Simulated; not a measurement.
# Counting the atoms in a cell of Cd₃P₂

Cd₃P₂ (space group Pn3̄m, No. 224), with a = 6.165 Å. The picture shows the structure after relaxing cell and atoms with r²SCAN with rVV10 dispersion.

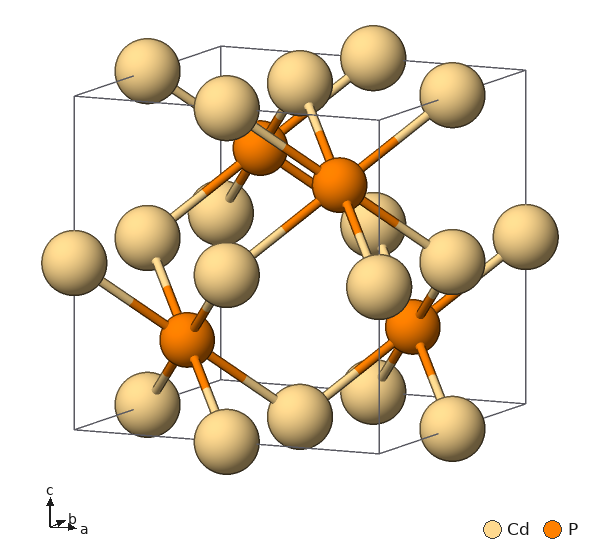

An atom on a face belongs half to this cell, one on an edge a quarter and one at a corner an eighth, since the neighbouring cells share it. That gives:

| element | place | drawn | share of each | atoms |
| --- | --- | --- | --- | --- |
| Cd | on an edge | 12 | 1/4 | 3 |
| Cd | on a face | 6 | 1/2 | 3 |
| P | inside | 4 | 1 | 4 |

So the cell holds 6 Cd and 4 P, which is two formula units of Cd₃P₂.

Its volume is 234.35 Å³ and the atoms in it weigh 798.38 u, so the density is 798.38 × 1.6605 / 234.35 = 5.66 g/cm³.

The run (cell relaxation, r2SCAN+rVV10, Cd3P2, 10 atoms, k-mesh 6×6×6, cutoff 500 eV) took 36 s on 8 threads of Arm Neoverse V2, shared host.
